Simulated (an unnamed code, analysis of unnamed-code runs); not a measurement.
# Capture and optical transitions at V_H in MgH2 (P4_2/mnm) (+1/0), part 3 of 3

How strongly does a change of charge at V_H couple to the lattice of MgH2 (P4_2/mnm)? We take a cell of 144 host atoms with 1 H taken out, with the states relaxed beforehand.

unnamed code; plane-wave PAW DFT, PBEsol; two charge states of a defect supercell on the line between their minima, with what follows for optical transitions and capture.

So far. Step 7 (The coupling): The largest couplings of the defect level to single states of the window: c2 (+1.49 eV) 0.035, v3 (-2.23 eV) 0.023, c6 (+2.15 eV) 0.013, c8 (+2.55 eV) 0.012, v8 (-2.50 eV) 0.011. Step 8 (Masses of the carriers): Second differences of the edge levels at 0.03 Å⁻¹, averaged as inverse masses over directions and degenerate bands, give 0.47 mₑ for electrons and 0.95 mₑ for holes (no spin–orbit coupling). They enter the Sommerfeld factor and the thermal velocity alone.

**9. Capture of an electron, charge +1 to 0**

Level of this step: capture-carriers on PBEsol curves and coupling: multiphonon capture in one effective mode (unnamed code).

The curves, the energy released (gap less level) and the coupling give the rate of capture by emission of many phonons. The lines are broadened by 0.8 of the final state's quantum from a parabola through all points (the command fits its own curves, starred points included); the degeneracy counts equivalent final structures from the two point groups; the ions beyond the cell enter as one more mode, at the host's longitudinal optical energy from its linear-response run.

File cc1.electron.yaml:

```yaml
curves:
  runs:
    initial: [cc1.qp1.lm0.4.run, cc1.qp1.l0.run, cc1.qp1.l0.5.run, cc1.qp1.l1.run, cc1.qp1.l1.4.run]
    final: [cc1.q0_M1.lm0.4.run, cc1.q0_M1.l0.run, cc1.q0_M1.l0.5.run, cc1.q0_M1.l1.run, cc1.q0_M1.l1.4.run]
    polar_host:
      electronic_epsilon: 4.18
      static_epsilon: 10.63
      phonon_energy: "134.9 meV"
energy_released: "1.030 eV"
coupling: 0.0245
coupling_at: final
degeneracy: 1
carrier:
  effective_mass: 0.473
  charge_ratio: -1
  epsilon: 10.63
temperatures: [100, 200, 250, 300, 350, 500]
broadening: "19.2 meV"
```

Started as:

```
$ dft capture-carriers cc1.electron.yaml
```

The program printed:

```text
initial          Q = 2.9304 u^1/2 Å, phonon energy 0.02776 eV, fitted to 0.00244 eV r.m.s.
final            Q = -0.0772 u^1/2 Å, phonon energy 0.02289 eV, fitted to 0.03685 eV r.m.s.
crossing         Q = 4.3073 u^1/2 Å, 0.1748 eV over the initial minimum, past the computed points
off the line     0.0000 u^1/2 Å at the most
beyond the cell  phonon energy 0.13490 eV, Huang–Rhys factor 1.9223, in the rates and not in the crossing
volume           1446.98 Å^3
   T (K)   rate (1/s)   Sommerfeld   C (cm^3/s)     σ (cm^2)
   100.0    5.7569e13     1.8227e1    1.5183e-6   1.5486e-13
   200.0    5.9702e13     1.2892e1    1.1137e-6   8.0319e-14
   250.0    6.0860e13     1.1533e1    1.0157e-6   6.5516e-14
   300.0    6.1925e13     1.0532e1    9.4371e-7   5.5571e-14
   350.0    6.2851e13     9.7547e0    8.8712e-7   4.8364e-14
   500.0    6.4609e13     8.1748e0    7.6424e-7   3.4859e-14
note: cc1.q0_M1.l0.run: stability_check_not_made
```

Run time: 0.46 s. Hardware: 4 threads of Intel Xeon Platinum 8259CL at 2.50GHz (Skylake/Cascade Lake), shared host.

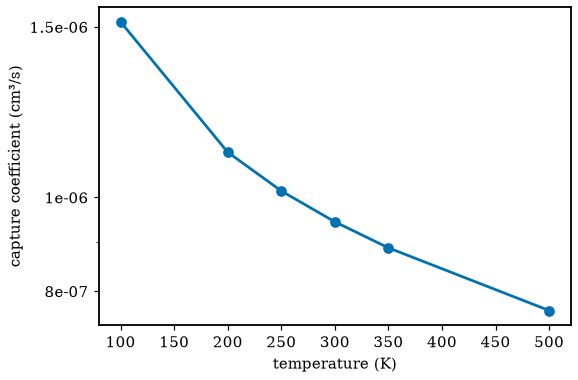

Capture coefficient of the electron against temperature.

The same call with one choice changed, at 300 K:

| change | C (cm³/s) | ratio to the first |
| --- | --- | --- |
| none | 9.44e-07 | 1 |
| a broadening of 0.1 phonon quanta (wrong on purpose) | 1.71e-07 | 0.18 |
| 1.230 eV released, off the level's value on purpose (wrong on purpose) | 3.77e-07 | 0.40 |
| a broadening of 1.2 phonon quanta | 9.43e-07 | 1.00 |

The fitted parabolas miss points or take in starred ones, and a rate that needs many phonons depends steeply on them.

**10. Capture of a hole, charge 0 to +1**

The curves, the energy released (the level) and the coupling give the rate of capture by emission of many phonons. The lines are broadened by 0.8 of the final state's quantum from a parabola through all points (the command fits its own curves, starred points included); the degeneracy counts equivalent final structures from the two point groups; the ions beyond the cell enter as one more mode, at the host's longitudinal optical energy from its linear-response run.

File cc1.hole.yaml:

```yaml
curves:
  runs:
    initial: [cc1.q0_M1.lm0.4.run, cc1.q0_M1.l0.run, cc1.q0_M1.l0.5.run, cc1.q0_M1.l1.run, cc1.q0_M1.l1.4.run]
    final: [cc1.qp1.lm0.4.run, cc1.qp1.l0.run, cc1.qp1.l0.5.run, cc1.qp1.l1.run, cc1.qp1.l1.4.run]
    polar_host:
      electronic_epsilon: 4.18
      static_epsilon: 10.63
      phonon_energy: "134.9 meV"
energy_released: "2.443 eV"
coupling: 0.0164
coupling_at: initial
degeneracy: 1
carrier:
  effective_mass: 0.954
  charge_ratio: 0
  epsilon: 10.63
temperatures: [77, 100, 200, 250, 300, 500]
broadening: "22.1 meV"
```

Started as:

```
$ dft capture-carriers cc1.hole.yaml
```

The program printed:

```text
initial          Q = 3.0132 u^1/2 Å, phonon energy 0.02289 eV, fitted to 0.03685 eV r.m.s.
final            Q = 0.0056 u^1/2 Å, phonon energy 0.02776 eV, fitted to 0.00244 eV r.m.s.
[...]
off the line     0.0000 u^1/2 Å at the most
[...]
volume           1446.98 Å^3
   T (K)   rate (1/s)   Sommerfeld   C (cm^3/s)     σ (cm^2)
    77.0     1.8847e8     1.0000e0   2.7271e-13   4.5016e-20
   100.0     2.4901e8     1.0000e0   3.6031e-13   5.2191e-20
   200.0     1.2170e9     1.0000e0   1.7610e-12   1.8037e-19
   250.0     2.5956e9     1.0000e0   3.7558e-12   3.4407e-19
   300.0     5.1231e9     1.0000e0   7.4131e-12   6.1995e-19
   500.0    3.7416e10     1.0000e0   5.4140e-11   3.5071e-18
note: cc1.q0_M1.l0.run: stability_check_not_made
```

Elapsed: 0.51 s, on 4 threads.

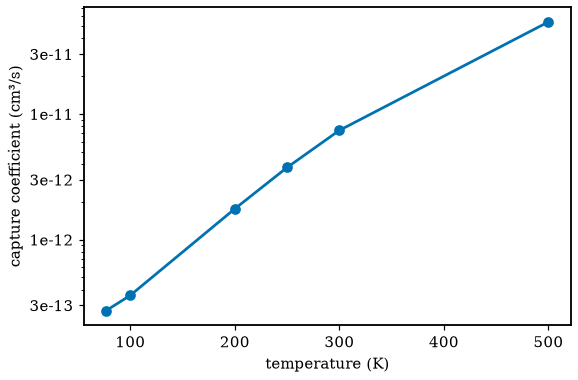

Capture coefficient of the hole against temperature.

The same call with one choice changed, at 300 K:

| change | C (cm³/s) | ratio to the first |
| --- | --- | --- |
| none | 7.41e-12 | 1 |
| a broadening of 0.5 phonon quanta | 7.35e-12 | 0.99 |
| the coupling taken at the final minimum (wrong on purpose) | 7.67e-11 | 10 |
| a broadening of 0.1 phonon quanta (wrong on purpose) | 7.27e-12 | 0.98 |

The fitted parabolas miss points or take in starred ones, and a rate that needs many phonons depends steeply on them.

**11. What came out**

- level (plus 1/0) above the valence top: 2.44 eV
- ΔQ: 2.94 amu½ Å
- relaxation energy of charge plus 1: 0.78 eV
- relaxation energy of charge 0: 0.67 eV
- effective phonon of charge 0: 26 meV
- Huang–Rhys factor of charge 0: 26.1
- vertical level, plus 1 to 0: 3.35 eV above the valence top
- vertical level, 0 to plus 1: 1.40 eV above the valence top
- coupling to the filled band states v2 v3: 0.016 eV amu⁻½ Å⁻¹
- coupling to the empty band states c1 c2: 0.025 eV amu⁻½ Å⁻¹

In words: A change of charge +1/0 moves the atoms by ΔQ = 2.94 amu½ Å and the cell's lattice takes up 0.78 eV (charge +1) and 0.67 eV (charge 0). From the lower to the upper state's minimum the largest moves are 0.29 to 0.31 Å, by 3 Mg atoms, 1.9 to 2.0 Å from the defect's centre. From the cell's curves alone, an electron falling from the conduction bottom emits at 0.36 eV, and lifting it back takes 1.82 eV. For 0 to +1, the corrected one-particle levels (2.15 and 0.84 eV) miss the vertical level from total energies (1.40 eV) by up to 0.75 eV; PBEsol's curvature in the occupation and the error of the finite-size corrections both go into that miss. With the corrections the emission is 0.12 eV, not 0.36: the difference comes from what the ions beyond the cell would take up later and the corrections and alignments at the two structures. The electron coefficient changes by a factor of 1.00 with a broadening of 1.2 phonon quanta. The command's parabolas miss the computed points by half a phonon quantum or more, or take in starred points, so crossing and rate of the electron are rough. Capture of an electron releases 1.03 eV; the fitted curves cross only beyond the computed points (the host's polar mode, which takes up energy too, isn't in these curves), and C is 9.4e-07 cm³/s at 300 K: an efficient trap (1e-9 cm³/s and more). The hole coefficient changes by a factor of 0.99 with a broadening of 0.5 phonon quanta. The command's parabolas miss the computed points by half a phonon quantum or more, or take in starred points, so crossing and rate of the hole are rough. Capture of a hole releases 2.44 eV; the fitted curves cross only beyond the computed points (the host's polar mode, which takes up energy too, isn't in these curves), and C is 7.4e-12 cm³/s at 300 K: weak for a trap, but above radiative capture (about 1e-13 cm³/s). One coordinate stands for all modes. Where the curves cross high up or not at all, a rate falls steeply with the energy released, so the functional's gap error can move it by orders of magnitude. Ions beyond the cell can't answer the change of charge, so relaxation energies and S on the line, which come from uncorrected cell energies, are too small in ionic hosts, in small cells by a factor that can pass two. The runs told in this session's steps took 12 min of wall time together, on 4 threads. Limits: sampling at the zone centre alone can move energies of charged and open-shell states by tenths of an eV or more in cells of this size; PBEsol makes the gap too small and tends to spread out bound carriers.

[Logs are printed without paths, hosts, clocks, repeated set-up lines and the standing remarks that a program may print on its own settings, such as how far it seeks lower states.]

[Hosts, paths, dates, database ids (printed as entryN), source tags and the programs' standing remarks are cut or masked in the printed files.]

[For some hosts the program warned that the k-mesh of the response run may be too coarse for force constants and the static dielectric constant; such warnings are not shown here.]
